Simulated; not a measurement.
# H_i in BP: formation energy and charge states

An H interstitial, placed behind a P atom, on its antibonding side (H_i) in BP (F4̄3m), in a supercell of 54 atoms. The total energies were computed with HSE06. Formation energies are given with chemical potentials of the pure elements. The solid line is the lowest formation energy, dotted lines continue each charge state, and the slope is the charge.

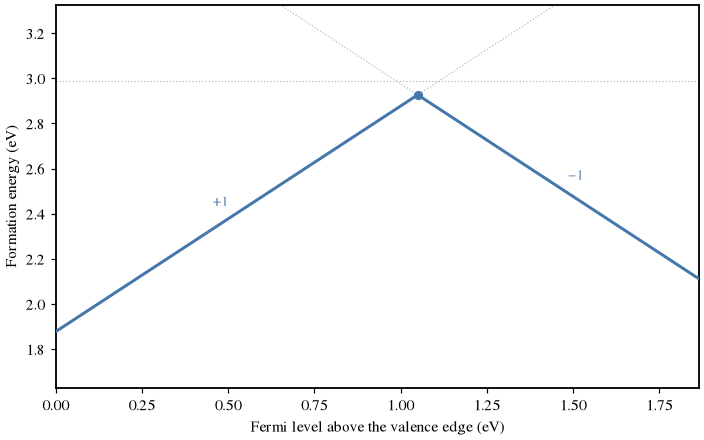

As the Fermi level rises through the gap, the lowest state goes +1 → −1. The transition level is ε(+1/−1) = 1.05 eV above the valence edge. 0 is never the lowest state: the defect goes from +1 straight to −1, which is called negative-U behaviour.

Charge states from +1 to −1 were run. Only this site was run; in some charge states another one may be lower. The corrections for finite cell size reach 0.29 eV. The gap is 1.87 eV in HSE06. H is taken from the pure element. If one of its compounds is more stable under these conditions, the defect costs more, by the same amount in every charge state.

Wall times in the study that this comes from, which may hold more runs than are used here, all on 4 threads of Arm Neoverse V2, shared host:

| run | level | formula | atoms | charge | k-mesh | cutoff | wall time |
| --- | --- | --- | --- | --- | --- | --- | --- |
| relaxation of atoms | HSE06 | B27P27H | 55 | -1 | 1×1×1 | 420 eV | 3.1 min |
| relaxation of atoms | HSE06, spin-polarised | B27P27H | 55 | 0 | 1×1×1 | 420 eV | 5.4 min |
| relaxation of atoms | HSE06 | B27P27H | 55 | +1 | 1×1×1 | 420 eV | 3.8 min |
| relaxation of atoms | HSE06 | BP | 2 | 0 | 3×3×3 | 420 eV | 3.5 s |
| SCF, from a saved state | HSE06 | B27P27H | 55 | -1 | 2×2×2 | 420 eV | 2.9 min |
| SCF and fields at the nuclei, from a saved state | HSE06, spin-polarised | B27P27H | 55 | 0 | 2×2×2 | 420 eV | 9.6 min |
| SCF, from a saved state | HSE06 | B27P27H | 55 | +1 | 2×2×2 | 420 eV | 5.6 min |
| SCF and bands | HSE06 | BP | 2 | 0 | 6×6×6 | 420 eV | 2.8 min |
| place-levels (post-processing) | HSE06 | B27P27H | 55 | 0 | – | – | 0.16 s |

Each time is that of one step. Some steps read the files of earlier runs, which need not all be listed here.
